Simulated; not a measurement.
# Single-point calculation, with input and output: CH$_{2}$OSSi

- system: CH$_{2}$OSSi
- method: RKS wB97M-V/def2-TZVPP

The geometry comes from this level: PBE0-D4/def2-TZVP.

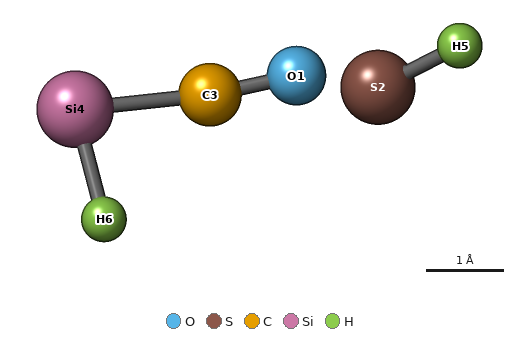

The structure as given in the input (ball-and-stick view, seen at a tilt; atoms are numbered from 1 in the order of the input).

### Input file
```yaml
crystal:
  periodic: [false, false, false]
  atoms:
    - {symbol: O, position_ang: [0.833425, 0.059430, 0.035047]}
    - {symbol: S, position_ang: [0.767808, -0.438643, -2.157174]}
    - {symbol: C, position_ang: [-0.134445, 0.336219, 0.620365]}
    - {symbol: Si, position_ang: [-1.523874, 0.942326, 1.574233]}
    - {symbol: H, position_ang: [2.109867, -0.465271, -2.137459]}
    - {symbol: H, position_ang: [-1.708128, -0.532296, 1.903770]}
basis:
  gaussian: {orbitals: def2-TZVPP}
hamiltonian: {xc: {name: wB97M-V}}
```

Machine: 2 threads of Arm Neoverse V2, 23 GiB of memory available, shared host.

Command:
```bash
dft run in.yaml --threads 2 --pin off --events-out ev --progress --plain --max-ram 4352MiB
```

### The program's output
```
Functional definition: wB97M-V
  name "wB97M-V"
  cite "Mardirossian & Head-Gordon, J. Chem. Phys. 144, 214110 (2016) doi:10.1063/1.4952647"
  cite "Becke, J. Chem. Phys. 107, 8554 (1997) doi:10.1063/1.475007"
  cite "Vydrov & Van Voorhis, J. Chem. Phys. 133, 244103 (2010) doi:10.1063/1.3521275"
  # Of w^i u^j: cxij and so on, Table III.
  parameter omega = 0.3/bohr
  parameter cx = 0.15
  parameter cx01 = 1.007
  parameter cx10 = 0.259
  parameter css00 = 0.443
  parameter css04 = -1.437
  parameter css10 = -4.535
  parameter css20 = -3.390
  parameter css43 = 4.278
  parameter cos00 = 1.000
  parameter cos10 = 1.358
  parameter cos20 = 2.924
  parameter cos21 = -8.812
  parameter cos60 = -1.390
  parameter cos61 = 9.142
  parameter b = 6.0
  parameter c = 0.01
  gx(w, u) = 1 - cx + cx01*u + cx10*w
  gss(w, u) = css00 + css04*u^4 + css10*w + css20*w^2 + css43*w^4*u^3
  gos(w, u) = cos00 + cos10*w + (cos20 + cos21*u)*w^2 + (cos60 + cos61*u)*w^6
  exchange = spin_sum(e_x_unif_sr(omega)*gx(b97_w, b97_u_x)) + cx*exact_x_sr(omega) + exact_x_lr(omega)
  correlation = spin_sum(e_c_pw_mod_same_spin*gss(b97_w, b97_u_same))
      + integral(e_c_pw_mod_opposite_spin*gos(b97_w_opposite, b97_u_opposite)) + vv10(b, c)
1031 factors; their error is unknown
205 factors; integrals over basis functions are off by at most 2.5e-5 eV
mean field evaluation 1: about -21820.9275 eV, gradient 3.4e1 eV
mean field evaluation 2: about -21813.9440 eV, gradient 6.4e1 eV
mean field evaluation 4: about -21824.7571 eV, gradient 3.3e0 eV
mean field evaluation 8: about -21824.8040 eV, gradient 7.4e-2 eV
mean field evaluation 16: about -21824.8195 eV, gradient 5.9e-4 eV
mean field -21824.81949849 eV, -802.0473231755 hartree, gradient 2.4e-5 eV, S^2 0.000000; 0 other end points of the search recorded, 0 dependent functions left out
reference -21824.81954298 eV, -802.0473248106 hartree; 23, 23 occupied and 151, 151 virtual orbitals, 1031 factors
Total energy: -21824.81954298 eV, -802.0473248106 hartree
```

### Results in brief

| quantity | value |
| --- | --- |
| outcome | converged |
| total energy | −21824.8195 eV |
| SCF solution under orbital rotations | stable |
| wall time | 7 s (CPU time 14 s) |
| peak memory | 0.45 GiB |
